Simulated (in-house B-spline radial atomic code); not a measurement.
**Ar⁺: ionisation energy by several methods**

How far do functionals differ on the ionisation energy of Ar⁺? Each run solves Ar⁺ and then the next ion ([Ne] 3s2 3p4).

Program: in-house B-spline radial atomic code version 1. Level of theory: scalar-relativistic (X2C), several functionals, spin-polarised, exact exchange averaged over the configuration; spherical all-electron atom at the radial basis limit. These are calculated values, not measurements, unless marked.

## Step 1: The atom as given

- element: argon (Z = 18)
- charge: +1
- electrons: 17
- configuration: [Ne] 3s2 3p5
- nucleus: Fermi, rms radius 3.427 fm

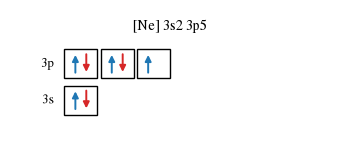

Occupation of the outer shells (arrows by Hund's rule).

Where spins are not typed, each open shell is filled with up spins first.

## Step 2: r2SCAN0

Settings, as recorded:

```ini
Z = 18
electrons = 17.0
configuration = [Ne] 3s2 3p5
hamiltonian = x2c
method = r2scan0
spin_polarised = True
nucleus = fermi
rms_radius = 3.4274
mass_number = 40
atomic_mass = 39.96238312204
speed_of_light = 137.035999084
exact_exchange = averaged over the configuration
```

On the command line:

```bash
python run_scf.py task.json out
```

The settings of every run stand in task.json; they run in order.

## Step 3: ωB97X

Changes to the settings of step 2:

```diff
@@ -4,3 +4,3 @@
 hamiltonian = x2c
-method = r2scan0
+method = wb97x
 spin_polarised = True
```

## Step 4: M06-2X

Changes to the settings of step 3:

```diff
@@ -4,3 +4,3 @@
 hamiltonian = x2c
-method = wb97x
+method = m062x
 spin_polarised = True
```

## Step 5: CAM-B3LYP

Changes to the settings of step 4:

```diff
@@ -4,3 +4,3 @@
 hamiltonian = x2c
-method = m062x
+method = camb3lyp
 spin_polarised = True
```

## Step 6: HSE06

Changes to the settings of step 5:

```diff
@@ -4,3 +4,3 @@
 hamiltonian = x2c
-method = camb3lyp
+method = hse06
 spin_polarised = True
```

## Step 7: LC-ωPBE

Changes to the settings of step 6:

```diff
@@ -4,3 +4,3 @@
 hamiltonian = x2c
-method = hse06
+method = lc_wpbe
 spin_polarised = True
```

The tabulated ionisation energy is 27.6297 ± 0.00012 eV (measured; NIST Atomic Spectra Database). What does each method give, and which comes nearest?

The runs gave:

| method | rung | total energy (hartree) | ΔSCF (eV) | −ε highest (eV) | ΔSCF less tabulated (eV) |
| --- | --- | --- | --- | --- | --- |
| r2SCAN0 | global hybrid | -528.7490 | 27.714 | 23.469 (3p down) | +0.084 |
| M06-2X | global hybrid | -528.8137 | 27.629 | 25.167 (3p down) | -0.001 |
| ωB97X | range-separated hybrid | -528.8038 | 27.681 | 25.984 (3p down) | +0.051 |
| CAM-B3LYP | range-separated hybrid | -528.8203 | 27.735 | 24.869 (3p down) | +0.106 |
| HSE06 | range-separated hybrid | -528.6546 | 27.668 | 22.901 (3p down) | +0.039 |
| LC-ωPBE | range-separated hybrid | -528.6702 | 27.817 | 26.455 (3p down) | +0.188 |

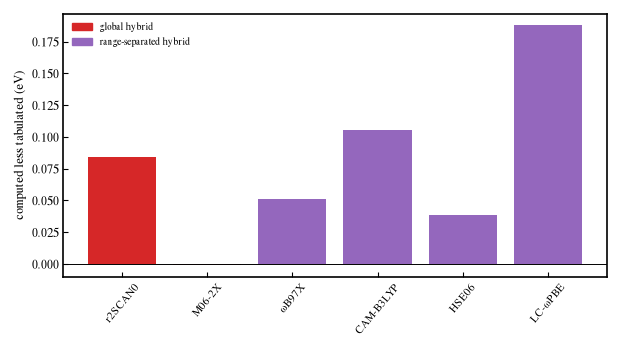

Error of each method against the tabulated value; one colour a rung.

Tables give 27.6297 ± 0.00012 eV (measured; NIST Atomic Spectra Database) for the ionisation energy. M06-2X misses by -0.001 eV, the least, and LC-ωPBE by +0.188 eV (0.68 %), the most. Relativistic terms that these runs lack can be as large as the gaps between close methods, so the nearest may be so by luck. Open shells are averaged (over orientations, and over spins where the run is restricted), while tables refer to the lowest levels.

**Sources of the measured values.**

NIST Atomic Spectra Database reports: ionisation energy of Ar⁺ 27.6297 eV.

Cost: 6 timed runs behind this took 0.75 to 6.1 s of wall time each (median 1.6 s), on one thread (processor not recorded).
